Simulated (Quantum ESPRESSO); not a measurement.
# FeClO: magnetism against biaxial strain

Wanted: the trend of the moments of FeClO with biaxial strain.

Main program and level: Quantum ESPRESSO 7.5; PBE with U = 4.5 eV on Fe d (ortho-atomic projectors); plane waves with GBRV 1.5 PBE potentials, no spin-orbit coupling.

## Step 1: The starting structure

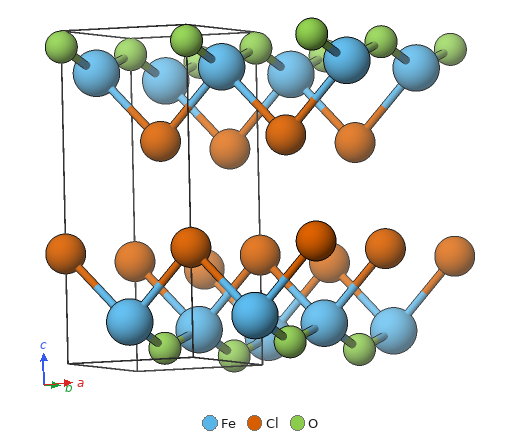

Start, viewed from a free direction; iron blue, chlorine orange, oxygen green. 2×2×1 cells are drawn. Some periodic images of atoms are drawn too.

The cell comes from the Crystallography Open Database.

## Step 2: Biaxial 0.96, ferro ++

Lengths in the Cartesian xy plane scale by the factor; z is kept. Atoms keep their fractional places. Seeded atoms are those given a starting moment.

pw.in

```
&CONTROL
  calculation = 'scf'
  prefix = 'pwscf'
  outdir = './tmp'
  pseudo_dir = './pseudo'
  disk_io = 'nowf'
  tprnfor = .true.
  tstress = .true.
/
&SYSTEM
  ibrav = 0
  nat = 6
  ntyp = 3
  ecutwfc = 40
  ecutrho = 280
  nbnd = 43
  occupations = 'smearing'
  smearing = 'fd'
  degauss = 0.00367493
  nspin = 2
  starting_magnetization(1) = 0.25
  starting_magnetization(2) = 0
  starting_magnetization(3) = 0
/
&ELECTRONS
  conv_thr = 1.2d-08
  electron_maxstep = 150
  mixing_beta = 0.3
/
ATOMIC_SPECIES
Fe     55.8450 fe_pbe_v1.5.uspp.F.UPF
Cl     35.4500 cl_pbe_v1.4.uspp.F.UPF
O      15.9990 o_pbe_v1.2.uspp.F.UPF
CELL_PARAMETERS angstrom
   3.1699200000    0.0000000000    0.0000000000
   0.0000000000    3.6288000000    0.0000000000
   0.0000000000    0.0000000000    7.9170000000
ATOMIC_POSITIONS crystal
Fe      0.5000000000    0.0000000000    0.1156800000
Fe      0.0000000000    0.5000000000    0.8843200000
Cl      0.0000000000    0.0000000000    0.3300300000
Cl      0.5000000000    0.5000000000    0.6699700000
O       0.0000000000    0.0000000000    0.9516800000
O       0.5000000000    0.5000000000    0.0483200000
K_POINTS automatic
6 6 6 0 0 0
HUBBARD {ortho-atomic}
U Fe-3d 4.5000
```

Run with:

```sh
$ OMP_NUM_THREADS=1 mpirun -n 2 pw.x -nk 2 -in pw.in > pw.out
```

The program printed:

```text
Program PWSCF v.7.5 starts

     Message from routine setup:
     using ibrav=0 with symmetry is DISCOURAGED, use correct ibrav instead

     K-points division:     npool     =       2
     Subspace diagonalization in iterative solution of the eigenvalue problem:

     bravais-lattice index     =            0
     lattice parameter (alat)  =       5.9903  a.u.
     unit-cell volume          =     614.5661 (a.u.)^3
     number of atoms/cell      =            6
     number of atomic types    =            3
     number of electrons       =        58.00
     number of Kohn-Sham states=           43
     kinetic-energy cutoff     =      40.0000  Ry
     charge density cutoff     =     280.0000  Ry
     scf convergence threshold =      1.2E-08
     mixing beta               =       0.3000
     number of iterations used =            8  plain     mixing
     Exchange-correlation= SLA  PW   PBE  PBE
                           (   1   4   3   4   0   0   0)
     Hubbard projectors: ortho-atomic
     Hubbard parameters of DFT+U (Dudarev formulation) in eV:
     U(Fe-3d) =  4.5000

     Internal variables: lda_plus_u =T, lda_plus_u_kind = 0

     Internal variables: orbital_resolved =F, hub_pot_fix =F, apply_U = F

     celldm(1)=   5.990281  celldm(2)=   0.000000  celldm(3)=   0.000000
     celldm(4)=   0.000000  celldm(5)=   0.000000  celldm(6)=   0.000000

     crystal axes: (cart. coord. in units of alat)
               a(1) = (   1.000000   0.000000   0.000000 )
               a(2) = (   0.000000   1.144761   0.000000 )
               a(3) = (   0.000000   0.000000   2.497539 )

     reciprocal axes: (cart. coord. in units 2 pi/alat)
               b(1) = (  1.000000  0.000000  0.000000 )
               b(2) = (  0.000000  0.873545  0.000000 )
               b(3) = (  0.000000  0.000000  0.400394 )

     PseudoPot. # 1 for Fe read from file:
     fe_pbe_v1.5.uspp.F.UPF
     Pseudo is Ultrasoft + core correction, Zval = 16.0

     PseudoPot. # 2 for Cl read from file:
     cl_pbe_v1.4.uspp.F.UPF
     Pseudo is Ultrasoft + core correction, Zval =  7.0

     PseudoPot. # 3 for O  read from file:
     o_pbe_v1.2.uspp.F.UPF
     Pseudo is Ultrasoft + core correction, Zval =  6.0

     atomic species   valence    mass     pseudopotential
     Fe               16.00    55.84500     Fe( 1.00)
     Cl                7.00    35.45000     Cl( 1.00)
     O                 6.00    15.99900     O ( 1.00)

     Starting magnetic structure
     atomic species   magnetization
     Fe              0.250
     Cl              0.000
     O               0.000

      8 Sym. Ops., with inversion, found ( 4 have fractional translation)

   Cartesian axes

     site n.     atom                  positions (alat units)
         1        Fe     tau(   1) = (   0.5000000   0.0000000   0.2889154  )
         2        Fe     tau(   2) = (   0.0000000   0.5723804   2.2086240  )
         3        Cl     tau(   3) = (   0.0000000   0.0000000   0.8242629  )
         4        Cl     tau(   4) = (   0.5000000   0.5723804   1.6732765  )
         5        O      tau(   5) = (   0.0000000   0.0000000   2.3768583  )
         6        O      tau(   6) = (   0.5000000   0.5723804   0.1206811  )

     number of k points=    64  Fermi-Dirac smearing, width (Ry)=  0.0037
                       cart. coord. in units 2pi/alat
        k(    1) = (   0.0000000   0.0000000   0.0000000), wk =   0.0046296
        k(    2) = (   0.0000000   0.0000000   0.0667323), wk =   0.0092593
        k(    3) = (   0.0000000   0.0000000   0.1334647), wk =   0.0092593
        k(    4) = (   0.0000000   0.0000000  -0.2001970), wk =   0.0046296
        k(    5) = (   0.0000000   0.1455908   0.0000000), wk =   0.0092593
        [... 59 further k-points ...]

     Dense  grid:    48565 G-vectors     FFT dimensions: (  32,  40,  80)

     Smooth grid:    21019 G-vectors     FFT dimensions: (  30,  30,  64)

     Check: negative core charge=   -0.000026
     Generating pointlists ...
     new r_m :   0.2461 (alat units)  1.4742 (a.u.) for type    1
     new r_m :   0.3022 (alat units)  1.8101 (a.u.) for type    2
     new r_m :   0.2461 (alat units)  1.4742 (a.u.) for type    3

     Initial potential from superposition of free atoms

     starting charge      56.0000, renormalised to      58.0000

     negative rho (up, down):  1.536E-02 1.549E-02

     STARTING HUBBARD OCCUPATIONS:

     =================== HUBBARD OCCUPATIONS ===================
     ------------------------ ATOM    1 ------------------------
     Tr[ns(  1)] (up, down, total) =   5.00000  0.00000  5.00000
     Atomic magnetic moment for atom   1 =   5.00000
     [... lines left out ...]
     ------------------------ ATOM    2 ------------------------
     Tr[ns(  2)] (up, down, total) =   5.00000  0.00000  5.00000
     Atomic magnetic moment for atom   2 =   5.00000
     [... lines left out ...]
     Number of occupied Hubbard levels =   10.0000

     Atomic wfc used for Hubbard projectors are orthogonalized

     Starting wfcs are   42 randomized atomic wfcs +    1 random wfcs

     Self-consistent Calculation

     iteration #  1     ecut=    40.00 Ry     beta= 0.30
     Davidson diagonalization with overlap
     ethr =  1.00E-02,  avg # of iterations =  5.6

     =================== HUBBARD OCCUPATIONS ===================
     ------------------------ ATOM    1 ------------------------
     Tr[ns(  1)] (up, down, total) =   4.94187  0.36117  5.30304
     Atomic magnetic moment for atom   1 =   4.58070
     [... lines left out ...]
     ------------------------ ATOM    2 ------------------------
     Tr[ns(  2)] (up, down, total) =   4.94187  0.36117  5.30304
     Atomic magnetic moment for atom   2 =   4.58070
     [... lines left out ...]
     Number of occupied Hubbard levels =   10.6061

     negative rho (up, down):  1.516E-02 1.505E-02

     total energy              =    -631.39661654 Ry
     estimated scf accuracy    <       1.59744489 Ry

     total magnetization       =    10.00 Bohr mag/cell
     absolute magnetization    =    10.00 Bohr mag/cell

     iteration #  2     ecut=    40.00 Ry     beta= 0.30
     Davidson diagonalization with overlap
     ethr =  2.75E-03,  avg # of iterations =  2.1

     negative rho (up, down):  1.504E-02 1.473E-02

     total energy              =    -631.70216280 Ry
     estimated scf accuracy    <       0.09650437 Ry

     total magnetization       =    10.00 Bohr mag/cell
     absolute magnetization    =    10.00 Bohr mag/cell

     [... further iterations left out ...]

     iteration # 11     ecut=    40.00 Ry     beta= 0.30
     Davidson diagonalization with overlap
     ethr =  5.85E-10,  avg # of iterations =  4.1

     negative rho (up, down):  1.482E-02 1.390E-02

     total energy              =    -631.73360096 Ry
     estimated scf accuracy    <       0.00000004 Ry

     total magnetization       =    10.00 Bohr mag/cell
     absolute magnetization    =    10.01 Bohr mag/cell

     iteration # 12     ecut=    40.00 Ry     beta= 0.30
     Davidson diagonalization with overlap
     ethr =  6.38E-11,  avg # of iterations =  2.0

     negative rho (up, down):  1.481E-02 1.389E-02

     Magnetic moment per site  (integrated on atomic sphere of radius R)
     atom   1 (R=0.246)  charge= 12.7434  magn=  3.8489
     atom   2 (R=0.246)  charge= 12.7434  magn=  3.8489
     atom   3 (R=0.302)  charge=  5.0631  magn=  0.2010
     atom   4 (R=0.302)  charge=  5.0631  magn=  0.2010
     atom   5 (R=0.246)  charge=  5.3364  magn=  0.3950
     atom   6 (R=0.246)  charge=  5.3364  magn=  0.3950

     End of self-consistent calculation

     =================== HUBBARD OCCUPATIONS ===================
     ------------------------ ATOM    1 ------------------------
     Tr[ns(  1)] (up, down, total) =   4.97823  0.74985  5.72808
     Atomic magnetic moment for atom   1 =   4.22837
     [... lines left out ...]
     ------------------------ ATOM    2 ------------------------
     Tr[ns(  2)] (up, down, total) =   4.97823  0.74985  5.72808
     Atomic magnetic moment for atom   2 =   4.22837
     [... lines left out ...]
     Number of occupied Hubbard levels =   11.4562

     Number of k-points >= 100: set verbosity='high' to print the bands.

     the Fermi energy is     7.6797 ev

!    total energy              =    -631.73360106 Ry
     estimated scf accuracy    <          4.5E-09 Ry
     smearing contrib. (-TS)   =      -0.00000002 Ry
     internal energy E=F+TS    =    -631.73360105 Ry

     The total energy is F=E-TS. E is the sum of the following terms:
     one-electron contribution =    -670.25959944 Ry
     hartree contribution      =     355.64190930 Ry
     xc contribution           =     -92.30587878 Ry
     ewald contribution        =    -225.01483818 Ry
     Hubbard energy            =       0.20480607 Ry

     total magnetization       =    10.00 Bohr mag/cell
     absolute magnetization    =    10.01 Bohr mag/cell

     convergence has been achieved in  12 iterations

     negative rho (up, down):  1.481E-02 1.389E-02

     Forces acting on atoms (cartesian axes, Ry/au):

     atom    1 type  1   force =     0.00000000    0.00000000    0.03357972
     atom    2 type  1   force =     0.00000000    0.00000000   -0.03357972
     atom    3 type  2   force =     0.00000000    0.00000000    0.03137817
     atom    4 type  2   force =     0.00000000    0.00000000   -0.03137817
     atom    5 type  3   force =     0.00000000    0.00000000   -0.00745500
     atom    6 type  3   force =     0.00000000    0.00000000    0.00745500

     Total force =     0.065845     Total SCF correction =     0.000362

     Computing stress (Cartesian axis) and pressure

     negative rho (up, down):  1.481E-02 1.389E-02
          total   stress  (Ry/bohr**3)                   (kbar)     P=      186.01
   0.00121792   0.00000000   0.00000000          179.16        0.00        0.00
   0.00000000   0.00169011   0.00000000            0.00      248.62        0.00
   0.00000000   0.00000000   0.00088530            0.00        0.00      130.23

=------------------------------------------------------------------------------=
   JOB DONE.
=------------------------------------------------------------------------------=
```

Wall time 2.3 min (2 MPI ranks of AMD EPYC 7R43, shared host); peak memory 0.6 GiB.

Spin moment in the atom's sphere by atom:

| atom | spin moment in the atom's sphere (μB) |
| --- | --- |
| Fe1 | 3.85 |
| Fe2 | 3.85 |
| Cl3 | 0.20 |
| Cl4 | 0.20 |
| O5 | 0.40 |
| O6 | 0.40 |

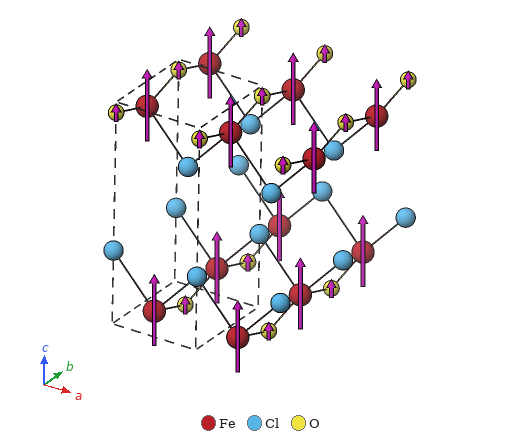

Spin moment in the atom's sphere as arrows, the longest 3.85 μB. Up and down stand for the sign. Arrows give size and sign along the axis of quantisation, drawn up and down the page. Each arrow also spans its atom, so small moments look longer than they are. 2×2×1 cells are drawn. Some periodic images of atoms are drawn too.

This step gave:

| Item | Value |
| --- | --- |
| smearing term TS | 2.22e-7 eV |
| pressure | 18.60 GPa |
| magnetization | 10 μB |
| absolute magnetization | 10.01 μB |
| final state | ferromagnetic |

## Step 3: Biaxial 0.96, antiferro +-

Edit pw.in of step 2 so:

```diff
@@ -12,6 +12,6 @@
   nat = 6
-  ntyp = 3
+  ntyp = 4
   ecutwfc = 40
   ecutrho = 280
-  nbnd = 43
+  nbnd = 39
   occupations = 'smearing'
@@ -21,4 +21,5 @@
   starting_magnetization(1) = 0.25
-  starting_magnetization(2) = 0
+  starting_magnetization(2) = -0.25
   starting_magnetization(3) = 0
+  starting_magnetization(4) = 0
 /
@@ -30,3 +31,4 @@
 ATOMIC_SPECIES
-Fe     55.8450 fe_pbe_v1.5.uspp.F.UPF
+Fe1    55.8450 fe_pbe_v1.5.uspp.F.UPF
+Fe2    55.8450 fe_pbe_v1.5.uspp.F.UPF
 Cl     35.4500 cl_pbe_v1.4.uspp.F.UPF
@@ -38,4 +40,4 @@
 ATOMIC_POSITIONS crystal
-Fe      0.5000000000    0.0000000000    0.1156800000
-Fe      0.0000000000    0.5000000000    0.8843200000
+Fe1     0.5000000000    0.0000000000    0.1156800000
+Fe2     0.0000000000    0.5000000000    0.8843200000
 Cl      0.0000000000    0.0000000000    0.3300300000
@@ -47,2 +49,3 @@
 HUBBARD {ortho-atomic}
-U Fe-3d 4.5000
+U Fe1-3d 4.5000
+U Fe2-3d 4.5000
```

The program printed:

```text
     [... lines left out ...]
Program PWSCF v.7.5 starts
     [... lines left out ...]
     number of atoms/cell      =            6
     [... lines left out ...]
     number of electrons       =        58.00
     number of Kohn-Sham states=           39
     kinetic-energy cutoff     =      40.0000  Ry
     charge density cutoff     =     280.0000  Ry
     scf convergence threshold =      1.2E-08
     [... lines left out ...]
      4 Sym. Ops. (no inversion) found
     [... lines left out ...]
     number of k points=    64  Fermi-Dirac smearing, width (Ry)=  0.0037
     [... lines left out ...]
     iteration # 13     ecut=    40.00 Ry     beta= 0.30
     [... lines left out ...]
     Magnetic moment per site  (integrated on atomic sphere of radius R)
     atom   1 (R=0.246)  charge= 12.7505  magn=  3.8118
     atom   2 (R=0.246)  charge= 12.7505  magn= -3.8118
     atom   3 (R=0.302)  charge=  5.0619  magn=  0.1772
     atom   4 (R=0.302)  charge=  5.0619  magn= -0.1772
     atom   5 (R=0.246)  charge=  5.3290  magn= -0.0185
     atom   6 (R=0.246)  charge=  5.3290  magn=  0.0185
     [... lines left out ...]
     Tr[ns(  1)] (up, down, total) =   4.97001  0.77412  5.74413
     [... lines left out ...]
     Tr[ns(  2)] (up, down, total) =   0.77413  4.97001  5.74414
     [... lines left out ...]
     the Fermi energy is     7.7288 ev
!    total energy              =    -631.74420183 Ry
     estimated scf accuracy    <          4.9E-09 Ry
     smearing contrib. (-TS)   =      -0.00000001 Ry
     [... lines left out ...]
     total magnetization       =     0.00 Bohr mag/cell
     absolute magnetization    =     9.15 Bohr mag/cell
     convergence has been achieved in  13 iterations
     [... lines left out ...]
     Total force =     0.076151     Total SCF correction =     0.000054
     [... lines left out ...]
          total   stress  (Ry/bohr**3)                   (kbar)     P=      178.00
     [... lines left out ...]
```

It took 2.1 min on 2 MPI ranks; peak memory 0.57 GiB.

Spin moment in the atom's sphere by atom:

| atom | spin moment in the atom's sphere (μB) |
| --- | --- |
| Fe1 | 3.81 |
| Fe2 | -3.81 |
| Cl3 | 0.18 |
| Cl4 | -0.18 |
| O5 | -0.02 |
| O6 | 0.02 |

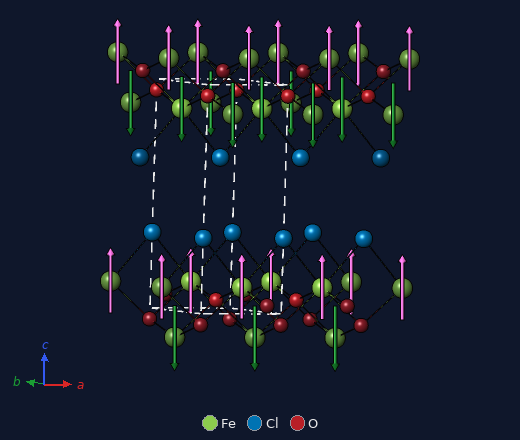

Spin moment in the atom's sphere as arrows, the longest 3.81 μB. Up and down stand for the sign. Arrows give size and sign along the axis of quantisation, drawn up and down the page. The two directions have two colours. 2×1×1 cells are drawn. Some periodic images of atoms are drawn too.

Numbers from this step:

| Item | Value |
| --- | --- |
| smearing term TS | 9.63e-8 eV |
| pressure | 17.80 GPa |
| magnetization | 0 μB |
| absolute magnetization | 9.146 μB |
| final state | antiferromagnetic |

## Step 4: Biaxial 0.96, no spin polarisation

Edit pw.in of step 3 so:

```diff
@@ -12,3 +12,3 @@
   nat = 6
-  ntyp = 4
+  ntyp = 3
   ecutwfc = 40
@@ -19,7 +19,2 @@
   degauss = 0.00367493
-  nspin = 2
-  starting_magnetization(1) = 0.25
-  starting_magnetization(2) = -0.25
-  starting_magnetization(3) = 0
-  starting_magnetization(4) = 0
 /
@@ -31,4 +26,3 @@
 ATOMIC_SPECIES
-Fe1    55.8450 fe_pbe_v1.5.uspp.F.UPF
-Fe2    55.8450 fe_pbe_v1.5.uspp.F.UPF
+Fe     55.8450 fe_pbe_v1.5.uspp.F.UPF
 Cl     35.4500 cl_pbe_v1.4.uspp.F.UPF
@@ -40,4 +34,4 @@
 ATOMIC_POSITIONS crystal
-Fe1     0.5000000000    0.0000000000    0.1156800000
-Fe2     0.0000000000    0.5000000000    0.8843200000
+Fe      0.5000000000    0.0000000000    0.1156800000
+Fe      0.0000000000    0.5000000000    0.8843200000
 Cl      0.0000000000    0.0000000000    0.3300300000
@@ -49,3 +43,2 @@
 HUBBARD {ortho-atomic}
-U Fe1-3d 4.5000
-U Fe2-3d 4.5000
+U Fe-3d 4.5000
```

The program printed:

```text
     [... lines left out ...]
Program PWSCF v.7.5 starts
     [... lines left out ...]
     number of atoms/cell      =            6
     [... lines left out ...]
     number of electrons       =        58.00
     number of Kohn-Sham states=           39
     kinetic-energy cutoff     =      40.0000  Ry
     charge density cutoff     =     280.0000  Ry
     scf convergence threshold =      1.2E-08
     [... lines left out ...]
      8 Sym. Ops., with inversion, found ( 4 have fractional translation)
     [... lines left out ...]
     number of k points=    64  Fermi-Dirac smearing, width (Ry)=  0.0037
     [... lines left out ...]
     iteration # 14     ecut=    40.00 Ry     beta= 0.30
     [... lines left out ...]
     Tr[ns(  1)] =   6.23386
     [... lines left out ...]
     Tr[ns(  2)] =   6.23386
     [... lines left out ...]
     the Fermi energy is     6.2203 ev
!    total energy              =    -631.43903319 Ry
     estimated scf accuracy    <          6.9E-09 Ry
     smearing contrib. (-TS)   =      -0.00276641 Ry
     [... lines left out ...]
     convergence has been achieved in  14 iterations
     [... lines left out ...]
     Total force =     0.101620     Total SCF correction =     0.000376
     [... lines left out ...]
          total   stress  (Ry/bohr**3)                   (kbar)     P=      -29.18
     [... lines left out ...]
```

The job ended after 73 s (2 MPI ranks; peak memory 0.44 GiB; 2.4 min of CPU time).

Numbers from this step:

```
smearing term TS : 0.03764 eV
pressure         : -2.918 GPa
final state      : non-magnetic (no spin polarisation)
```

(Continued in part 2 of 2.)

[Logs and program files are shortened in this print: banners, set-up blocks, solver, clock and traceback lines can be left out without a mark of their own.]

[Logs are printed without paths, hosts, clocks, repeated set-up lines and the standing remarks that a program may print on its own settings, such as how far it seeks lower states.]

[Hosts, paths, dates, database ids (printed as entryN), source tags and the programs' standing remarks are cut or masked in the printed files.]

[Where a cell is said to come from a database of computed structures, the database is the Materials Project.]
